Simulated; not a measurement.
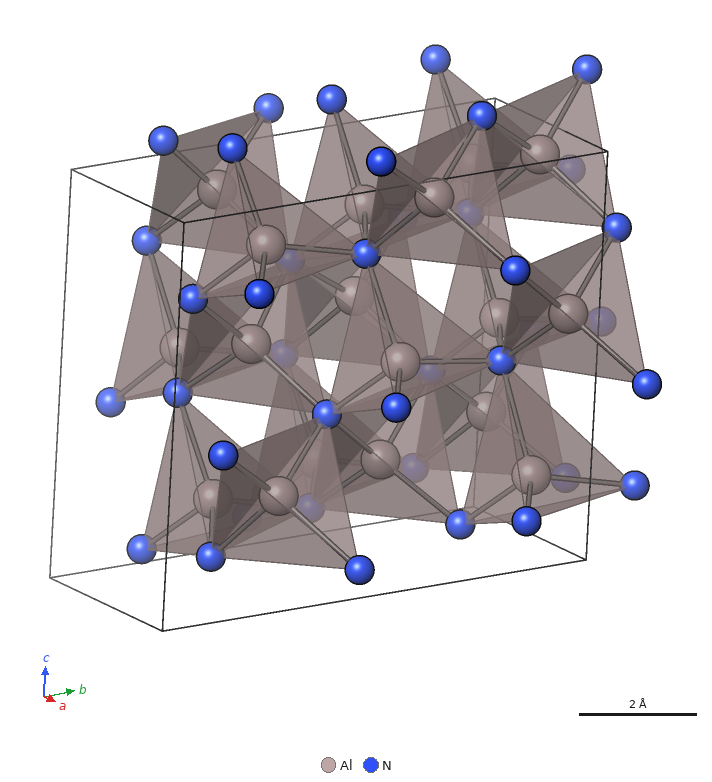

Fig. 1: The structure as given in the input (polyhedral view of the cell of the calculation, seen slightly off an axis; polyhedra are completed across the faces of the cell).

Run report: AlN, geometry relaxation (part 1 of 3)

- system: AlN (36 atoms in the cell)
- method: DFT PBE, scalar-relativistic, plane waves, PAW, no spin polarisation

The structure derives from a Materials Project entry. It belongs to a series of runs on one base structure; here: the perfect supercell shaken and relaxed.

### Input
```yaml
crystal:
  lattice:
    - [4.6953054387, -2.710835859, -5.0180193796]
    - [-4.6953054387, -2.710835859, -5.0180193796]
    - [0.0, 5.4216717179, -5.0180193796]
  atoms:
    - { symbol: Al, position: [0.2842899256, 0.2709689731, 0.9407881819] }
    - { symbol: Al, position: [0.94152252, 0.2758510258, 0.2753975056] }
    - { symbol: Al, position: [0.6099697177, 0.9461628823, 0.9513419452] }
    - { symbol: Al, position: [0.609666502, 0.2824755518, 0.6032312241] }
    - { symbol: Al, position: [0.2693169822, 0.9440079778, 0.2774514355] }
    - { symbol: Al, position: [0.9393287883, 0.6094527227, 0.9477676861] }
    - { symbol: Al, position: [0.942818932, 0.9420540891, 0.6056271631] }
    - { symbol: Al, position: [0.6119432756, 0.6040416457, 0.2642727399] }
    - { symbol: Al, position: [0.2746705331, 0.6149629, 0.6187296459] }
    - { symbol: Al, position: [0.8966960032, 0.2265108067, 0.8932420047] }
    - { symbol: Al, position: [0.5496624087, 0.2276320691, 0.2253012218] }
    - { symbol: Al, position: [0.2316607618, 0.8909614686, 0.8891576858] }
    - { symbol: Al, position: [0.22041729, 0.2192822673, 0.553872803] }
    - { symbol: Al, position: [0.8889152936, 0.8893284447, 0.2122928008] }
    - { symbol: Al, position: [0.5561350995, 0.5493109941, 0.8908033117] }
    - { symbol: Al, position: [0.5577329994, 0.8842216986, 0.5551509744] }
    - { symbol: Al, position: [0.2232348301, 0.5608262674, 0.2218429805] }
    - { symbol: Al, position: [0.8890215535, 0.5637452668, 0.5462391449] }
    - { symbol: "N", position: [0.1487556651, 0.1476654113, 0.8193375823] }
    - { symbol: "N", position: [0.8252238141, 0.154158935, 0.1326434395] }
    - { symbol: "N", position: [0.4825854003, 0.8202711933, 0.8124718016] }
    - { symbol: "N", position: [0.4885335982, 0.147176788, 0.4912513582] }
    - { symbol: "N", position: [0.1494225519, 0.8122201049, 0.1470341893] }
    - { symbol: "N", position: [0.8103493261, 0.4890751097, 0.8141655054] }
    - { symbol: "N", position: [0.8111248318, 0.8247387341, 0.4941920348] }
    - { symbol: "N", position: [0.4844752863, 0.477883537, 0.1511828514] }
    - { symbol: "N", position: [0.147543876, 0.488005259, 0.4815515811] }
    - { symbol: "N", position: [0.0882383956, 0.4376002058, 0.0850030182] }
    - { symbol: "N", position: [0.7606097419, 0.4302277211, 0.4244762366] }
    - { symbol: "N", position: [0.421160491, 0.0995004143, 0.1080077111] }
    - { symbol: "N", position: [0.4237524356, 0.4154580019, 0.7612622335] }
    - { symbol: "N", position: [0.0894427, 0.0981756214, 0.4246189558] }
    - { symbol: "N", position: [0.7529006555, 0.7639274745, 0.0959855967] }
    - { symbol: "N", position: [0.752949828, 0.0989038989, 0.7640952046] }
    - { symbol: "N", position: [0.4237219522, 0.763604729, 0.4293647713] }
    - { symbol: "N", position: [0.0972048408, 0.7683798041, 0.7617882106] }
basis:
  ecutwfc: 420
  xc_grid: 2
kpoints:
  mp_grid: { grid: [2, 2, 2], shift: [0.5, 0.5, 0.5] }
hamiltonian:
  xc: pbe
scf:
  occupations: { method: gaussian, width: 0.02 }
output:
  forces: true
  stress: false
  eigenvalues: true
relax:
  adjacent_minimum: "off"
  f_tol: 0.03
  max_steps: 25
```

Hardware: 8 threads of Arm Neoverse V1, 24 GiB of memory available, shared host.

Command:
```bash
dft run input.yaml --threads 8 --pin off --max-ram 16384MiB --backend cpu --events-out ev --progress --plain --runs-dir out
```

### Log
```
Engine: dft, aarch64-unknown-linux-gnu
Pseudopotentials: kind: paw
Pseudopotential: Al, paw, valence charge 3, recommended cutoff 420 eV (normal), Al.paw
Pseudopotential: N, paw, valence charge 5, recommended cutoff 420 eV (normal), N.paw
Functional definition: PBE
  parameter kappa = 0.804
  parameter beta = 0.06672455060314922
  exchange = pbe_x(kappa = kappa, mu = beta*pi^2/3)
  correlation = pbe_c(beta = beta)
Crystal: 36 atoms, lattice volume = 383.222 Å³
Basis set: ecut = 420 eV, 7511 PW (Γ), exchange–correlation on 100×100×100 points (8 copies of the dense FFT grid, shifted against one another)
Bands: 108, of which v1, the nominal top of the filled ones, is band 72 counted from 1 (71 counted from 0)
Symmetry: 1 space group operations
Space group: P1 (ITA 1), of the structure as read, at distance tolerance 7.3e-5 Å
k-points: 4 of 8 (time reversal used)
Non-local potential: Al, projectors of the file, l = 0: 2, l = 1: 2, l = 2: 1
Non-local potential: N, projectors of the file, l = 0: 2, l = 1: 2, l = 2: 1
PAW form: soft (Blöchl's): semilocal exchange-correlation on the pseudo side does not see the compensation charge
PAW one-centre angular grid: Al, 110 points (default); XC on 64 Gauss nodes
PAW one-centre angular grid: N, 110 points (default); XC on 64 Gauss nodes
Initial density: superposition of atomic densities (neutral atoms: chi_scale 0, normalization atom), corrected by the library's trained network
Initial wavefunctions: pseudopotential atomic-orbital guess
Functional: x = pbe(κ = 0.804, μ = 0.2195149727645171), c = pbe(β = 0.06672455060314922)
SCF iter   1: F=—  HF=-16634.968685 eV  |F-HF|=—  |Δ(HF+E_count)|=         —  Δρ=9.54e-4  dr2=2.80e-3  ethr=1.77e-3  ⟨swp⟩=6.2  Hψ=1922  notcnv=0  defer=63
preconditioner: auto → Resta (q_TF=auto, 2.318 Å⁻¹)  ε∞=4.1  [insulator: Δε(μ)=4.929 eV  Ē_g=12.943 eV  σ=0.020 eV  W_gap=1.00  n_scr=86 (ndim 8)  ℏωp=22.8 eV  f_vac=0.000  D(μ)=0.00/eV (n_scr^D=0)  ε∞_Penn≈4.1]
SCF iter   2: F=—  HF=-16634.969053 eV  |F-HF|=—  |Δ(HF+E_count)|=   3.68e-4  Δρ=5.19e-4  dr2=6.68e-4  ethr=1.95e-6  ⟨swp⟩=2.0  Hψ=734  notcnv=0  defer=101
SCF iter   3: F=—  HF=-16634.969870 eV  |F-HF|=—  |Δ(HF+E_count)|=   8.17e-4  Δρ=1.99e-4  dr2=1.46e-4  ethr=4.64e-7  ⟨swp⟩=2.0  Hψ=535  notcnv=0  defer=101
iter 4 did not close the SCF: its close was put off for the readings that it lacked (scf_convergence_deferred on its scf_iter line)
SCF iter   4: F=-16634.969878 eV  HF=-16634.969877 eV  |F-HF|=1.55e-6  |Δ(HF+E_count)|=   6.69e-6  Δρ=4.15e-5  dr2=4.82e-6  ethr=1.01e-7  ⟨swp⟩=2.0  Hψ=535  notcnv=0  defer=101
iter 5 did not close the SCF: its close was put off for the readings that it lacked (scf_convergence_deferred on its scf_iter line)
SCF iter   5: F=-16634.969879 eV  HF=-16634.969879 eV  |F-HF|=9.95e-8  |Δ(HF+E_count)|=   2.11e-6  Δρ=1.33e-5  dr2=6.08e-7  ethr=3.35e-9  ⟨swp⟩=2.0  Hψ=530  notcnv=0  defer=101
SCF iter   6: F=-16634.969879 eV  HF=-16634.969879 eV  |F-HF|=1.33e-7  |Δ(HF+E_count)|=   2.78e-7  Δρ=7.17e-6  dr2=1.99e-7  ethr=4.22e-10  ⟨swp⟩=12.5  Hψ=2393  notcnv=0
SCF 1 converged in 6 iterations: F = -16634.969879 eV  dr2 = 1.99e-7
  greatest PAW one-centre occupation: 0.791 electrons in one spin orbital (limit 2), on the N atom at site 25 (counted from 0), in its partial waves of l = 0
relax step   1: F+E_penalty+E_count = -16634.96987878 eV  Δ(F+E_penalty+E_count) = +0.000e0 eV  max|allowed force component| = 3.459e0 eV/Å  Δτ_max = 0.0000 Å  (6 SCF iters, dr2 threshold 2.25e-5 eV, accepted)
Initial density: handed on by an earlier stage of this run
Initial wavefunctions: those handed on with the density
iter 1 solved again at ethr=1.78e-4 eV; its pass at ethr=3.10e-3 eV (dr2=2.56e-1 eV) is discarded
SCF iter   1: F=—  HF=-16636.154849 eV  |F-HF|=—  |Δ(HF+E_count)|=         —  Δρ=7.14e-3  dr2=2.57e-1  ethr=1.78e-4  ⟨swp⟩=1.5  Hψ=1535  notcnv=0  defer=119
preconditioner: auto → Resta (q_TF=auto, 2.318 Å⁻¹)  ε∞=4.1  [insulator: Δε(μ)=5.148 eV  Ē_g=12.975 eV  σ=0.020 eV  W_gap=1.00  n_scr=86 (ndim 8)  ℏωp=22.8 eV  f_vac=0.000  D(μ)=0.00/eV (n_scr^D=0)  ε∞_Penn≈4.1]
SCF iter   2: F=—  HF=-16636.087673 eV  |F-HF|=—  |Δ(HF+E_count)|=   6.72e-2  Δρ=3.47e-3  dr2=6.35e-2  ethr=1.78e-4  ⟨swp⟩=3.0  Hψ=574  notcnv=0  defer=119
SCF iter   3: F=—  HF=-16636.070310 eV  |F-HF|=—  |Δ(HF+E_count)|=   1.74e-2  Δρ=1.53e-3  dr2=8.41e-3  ethr=4.41e-5  ⟨swp⟩=2.5  Hψ=595  notcnv=0  defer=119
SCF iter   4: F=—  HF=-16636.068521 eV  |F-HF|=—  |Δ(HF+E_count)|=   1.79e-3  Δρ=3.37e-4  dr2=4.20e-4  ethr=5.84e-6  ⟨swp⟩=2.2  Hψ=601  notcnv=0  defer=119
SCF iter   5: F=-16636.068505 eV  HF=-16636.068518 eV  |F-HF|=1.30e-5  |Δ(HF+E_count)|=   2.95e-6  Δρ=8.00e-5  dr2=2.65e-5  ethr=6.94e-8  ⟨swp⟩=14.5  Hψ=2372  notcnv=0
SCF 2 converged in 5 iterations: F = -16636.068505 eV  dr2 = 2.65e-5
  greatest PAW one-centre occupation: 0.789 electrons in one spin orbital (limit 2), on the N atom at site 25 (counted from 0), in its partial waves of l = 0
relax step   2: F+E_penalty+E_count = -16636.06850536 eV  Δ(F+E_penalty+E_count) = -1.099e0 eV  max|allowed force component| = 1.819e0 eV/Å  Δτ_max = 0.0830 Å  (5 SCF iters, dr2 threshold 1.00e-4 eV, accepted)
SCF iter   1: F=—  HF=-16636.653145 eV  |F-HF|=—  |Δ(HF+E_count)|=         —  Δρ=7.07e-3  dr2=2.39e-1  ethr=1.01e-3  ⟨swp⟩=4.0  Hψ=1056  notcnv=0  defer=119
preconditioner: auto → Resta (q_TF=auto, 2.318 Å⁻¹)  ε∞=4.1  [insulator: Δε(μ)=5.213 eV  Ē_g=12.982 eV  σ=0.020 eV  W_gap=1.00  n_scr=86 (ndim 8)  ℏωp=22.8 eV  f_vac=0.000  D(μ)=0.00/eV (n_scr^D=0)  ε∞_Penn≈4.1]
SCF iter   2: F=—  HF=-16636.580895 eV  |F-HF|=—  |Δ(HF+E_count)|=   7.23e-2  Δρ=3.14e-3  dr2=5.03e-2  ethr=1.66e-4  ⟨swp⟩=3.0  Hψ=739  notcnv=0  defer=119
SCF iter   3: F=—  HF=-16636.564485 eV  |F-HF|=—  |Δ(HF+E_count)|=   1.64e-2  Δρ=1.24e-3  dr2=5.32e-3  ethr=3.49e-5  ⟨swp⟩=2.0  Hψ=554  notcnv=0  defer=119
SCF iter   4: F=—  HF=-16636.563345 eV  |F-HF|=—  |Δ(HF+E_count)|=   1.14e-3  Δρ=3.15e-4  dr2=2.98e-4  ethr=3.70e-6  ⟨swp⟩=2.0  Hψ=560  notcnv=0  defer=119
SCF iter   5: F=-16636.563345 eV  HF=-16636.563350 eV  |F-HF|=4.82e-6  |Δ(HF+E_count)|=   4.61e-6  Δρ=5.38e-5  dr2=1.27e-5  ethr=6.94e-8  ⟨swp⟩=14.0  Hψ=2420  notcnv=0
SCF 3 converged in 5 iterations: F = -16636.563345 eV  dr2 = 1.27e-5
  greatest PAW one-centre occupation: 0.787 electrons in one spin orbital (limit 2), on the N atom at site 19 (counted from 0), in its partial waves of l = 0
relax step   3: F+E_penalty+E_count = -16636.56334500 eV  Δ(F+E_penalty+E_count) = -4.948e-1 eV  max|allowed force component| = 3.975e-2 eV/Å  Δτ_max = 0.0643 Å  (5 SCF iters, dr2 threshold 1.00e-4 eV, accepted)
iter 1 solved again at ethr=8.87e-9 eV; its pass at ethr=3.10e-3 eV (dr2=1.28e-5 eV) is discarded
SCF iter   1: F=—  HF=-16636.563520 eV  |F-HF|=—  |Δ(HF+E_count)|=         —  Δρ=5.43e-5  dr2=1.28e-5  ethr=8.87e-9  ⟨swp⟩=1.0  Hψ=1032  notcnv=0
preconditioner: auto → Resta (q_TF=auto, 2.318 Å⁻¹)  ε∞=4.1  [insulator: Δε(μ)=5.216 eV  Ē_g=12.981 eV  σ=0.020 eV  W_gap=1.00  n_scr=86 (ndim 8)  ℏωp=22.8 eV  f_vac=0.000  D(μ)=0.00/eV (n_scr^D=0)  ε∞_Penn≈4.1]
SCF iter   2: F=—  HF=-16636.563349 eV  |F-HF|=—  |Δ(HF+E_count)|=   1.71e-4  Δρ=2.52e-5  dr2=3.02e-6  ethr=8.87e-9  ⟨swp⟩=2.0  Hψ=601  notcnv=0
SCF iter   3: F=—  HF=-16636.563350 eV  |F-HF|=—  |Δ(HF+E_count)|=   5.51e-7  Δρ=1.39e-5  dr2=9.88e-7  ethr=2.10e-9  ⟨swp⟩=2.0  Hψ=529  notcnv=0
SCF iter   4: F=-16636.563350 eV  HF=-16636.563350 eV  |F-HF|=1.59e-8  |Δ(HF+E_count)|=   2.64e-7  Δρ=2.75e-6  dr2=2.73e-8  ethr=6.94e-11  ⟨swp⟩=4.2  Hψ=1643  notcnv=0
SCF 4 converged in 4 iterations: F = -16636.563350 eV  dr2 = 2.73e-8
relax step   4: F+E_penalty+E_count = -16636.56335016 eV  Δ(F+E_penalty+E_count) = -5.158e-6 eV  max|allowed force component| = 4.009e-2 eV/Å  Δτ_max = 0.0000 Å  (4 SCF iters, accepted)
SCF iter   1: F=—  HF=-16636.563407 eV  |F-HF|=—  |Δ(HF+E_count)|=         —  Δρ=1.34e-4  dr2=8.22e-5  ethr=7.15e-7  ⟨swp⟩=2.0  Hψ=837  notcnv=0  defer=112
preconditioner: auto → Resta (q_TF=auto, 2.318 Å⁻¹)  ε∞=4.1  [insulator: Δε(μ)=5.217 eV  Ē_g=12.981 eV  σ=0.020 eV  W_gap=1.00  n_scr=86 (ndim 8)  ℏωp=22.8 eV  f_vac=0.000  D(μ)=0.00/eV (n_scr^D=0)  ε∞_Penn≈4.1]
SCF iter   2: F=—  HF=-16636.563512 eV  |F-HF|=—  |Δ(HF+E_count)|=   1.05e-4  Δρ=6.47e-5  dr2=1.95e-5  ethr=5.71e-8  ⟨swp⟩=2.2  Hψ=781  notcnv=0  defer=111
SCF iter   3: F=—  HF=-16636.563505 eV  |F-HF|=—  |Δ(HF+E_count)|=   6.52e-6  Δρ=2.24e-5  dr2=1.72e-6  ethr=1.36e-8  ⟨swp⟩=2.0  Hψ=543  notcnv=0  defer=111
SCF iter   4: F=—  HF=-16636.563505 eV  |F-HF|=—  |Δ(HF+E_count)|=   3.60e-7  Δρ=6.22e-6  dr2=1.00e-7  ethr=1.19e-9  ⟨swp⟩=2.0  Hψ=563  notcnv=0  defer=111
SCF iter   5: F=-16636.563505 eV  HF=-16636.563505 eV  |F-HF|=3.75e-10  |Δ(HF+E_count)|=   4.67e-9  Δρ=1.17e-6  dr2=4.98e-9  ethr=6.94e-11  ⟨swp⟩=9.8  Hψ=1713  notcnv=0
SCF 5 converged in 5 iterations: F = -16636.563505 eV  dr2 = 4.98e-9
  greatest PAW one-centre occupation: 0.787 electrons in one spin orbital (limit 2), on the N atom at site 23 (counted from 0), in its partial waves of l = 0
relax step   5: F+E_penalty+E_count = -16636.56350490 eV  Δ(F+E_penalty+E_count) = -1.547e-4 eV  max|allowed force component| = 6.682e-4 eV/Å  Δτ_max = 0.0020 Å  (5 SCF iters, accepted)
```

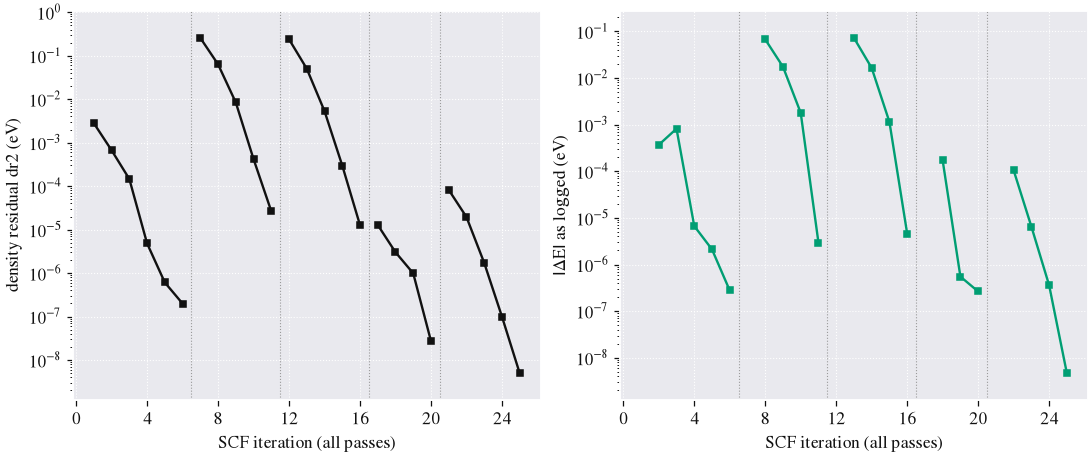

Fig. 2: Convergence of the self-consistent field: density residual dr2 and size of the energy change against the SCF iteration. The dotted lines part the SCF passes of the relaxation: geometry steps, rejected trials and re-solves on a re-selected basis. The 5 passes take 4 to 6 iterations each, 25 in all.

Run time: the PBE relaxation behind this (36 atoms in its input) took 18 s (wall time) on 8 threads of Arm Neoverse V1. The machine was shared, so the time is rough. The program was a development build.
